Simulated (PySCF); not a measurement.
# CAM-B3LYP/def2-TZVPPD run of HBS (hydrogen boron sulfide)

Aim: the energy change on altering one bond length of HBS (hydrogen boron sulfide) at CAM-B3LYP/def2-TZVPPD, from 2 runs. Input form: a Python script.

Program for the calculation: PySCF 2.14.0.

1 further run of the same task is left out (set aside as unsound or not needed).

**What was measured.**

NIST CCCBDB quotes, for the gas: dipole moment 1.3 D.

The runs below are set against these values where they give the same quantity.

## Step 1: The molecule

HBS: 3 atoms, total charge 0, spin state singlet. As SMILES, `B=S`. The coordinates come from a PBE0-D4/def2-TZVP relaxation.

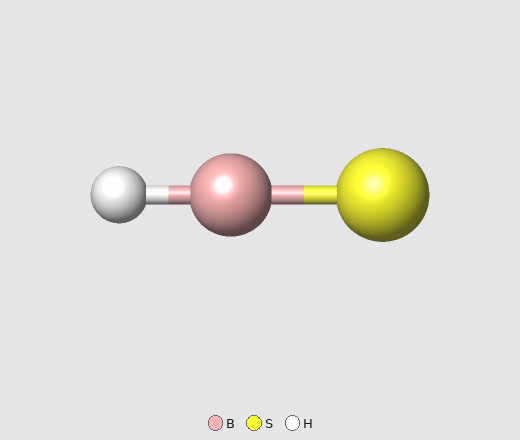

The structure, seen from a chosen angle (boron pink, sulfur yellow, hydrogen white).

## Step 2: A single-point energy at CAM-B3LYP/def2-TZVPPD

calc.py reads:

```python
from pyscf import gto, dft

mol = gto.M(
    atom='''
B   -0.038660  -0.014560   0.134750
S    0.399170   0.147640  -1.393290
H   -0.360510  -0.133080   1.258530
''',
    max_memory=1860,
    verbose=3,
    spin=0,
    basis='def2-tzvppd',
)

ks = dft.RKS(mol)
ks.xc = 'cam-b3lyp'
ks.grids.level = 5
ks.conv_tol = 1e-10
ks.kernel()
if not ks.converged:
    ks = ks.newton().run(ks.mo_coeff, ks.mo_occ)

e_final = ks.e_tot
print('Final energy', e_final)
```

Command:

```sh
$ OMP_NUM_THREADS=1 python calc.py
```

The log of the run:

```text
converged SCF energy = -423.66117079679
Final energy -423.66117079679003
```

It took 11 s on 1 thread of Intel Xeon Platinum 8488C (Sapphire Rapids), shared host; peak memory 0.51 GiB.

## Step 3: The distorted shape, same level

job.py reads:

```python
from pyscf import gto, dft

mol = gto.M(
    atom='''
B      0.009618     0.003218    -0.033820
S      0.447448     0.165418    -1.561860
H     -0.360510    -0.133080     1.258530
''',
    basis='def2-tzvppd',
    max_memory=1860,
    spin=0,
    verbose=3,
)

ks = dft.RKS(mol)
ks.xc = 'cam-b3lyp'
ks.conv_tol = 1e-10
ks.grids.level = 5
ks.kernel()
if not ks.converged:
    ks = ks.newton().run(ks.mo_coeff, ks.mo_occ)

etot = ks.e_tot
print('E(%s) = %.9f' % ('CAM-B3LYP', etot))
```

Command:

```sh
$ OMP_NUM_THREADS=1 python job.py
```

The log of the run:

```text
converged SCF energy = -423.648671710339
E(CAM-B3LYP) = -423.648671710
```

Wall time 12 s (1 thread of Intel Xeon Platinum 8488C (Sapphire Rapids), shared host); peak memory 0.51 GiB.

## Step 4: What came out

At CAM-B3LYP/def2-TZVPPD:

| quantity | value |
| --- | --- |
| first shape: total energy | -423.66117 Eh |
| first shape: dipole moment | 1.50 D |
| first shape: HOMO energy | -9.81 eV |
| first shape: LUMO energy | -0.17 eV |
| first shape: HOMO–LUMO gap | 9.65 eV |
| distorted shape: total energy | -423.64867 Eh |
| distorted shape: dipole moment | 1.44 D |
| distorted shape: HOMO energy | -9.86 eV |
| distorted shape: LUMO energy | -0.17 eV |
| distorted shape: HOMO–LUMO gap | 9.68 eV |
| energy change with the B1–H3 bond stretched from 1.175 to 1.351 Å | 0.340 eV |

In words: With the B1–H3 bond stretched from 1.175 to 1.351 Å the energy rises by 0.34 eV (32.8 kJ/mol). The first shape isn't relaxed at this level, so the change isn't measured from a minimum. Experiment gives 1.30 D for the dipole moment (NIST CCCBDB), so the computed value is 0.20 D (16 %) too high. Mulliken charges (distorted shape) run from -0.25 on S2 to +0.24 on B1; in a basis this large or diffuse they mean little.
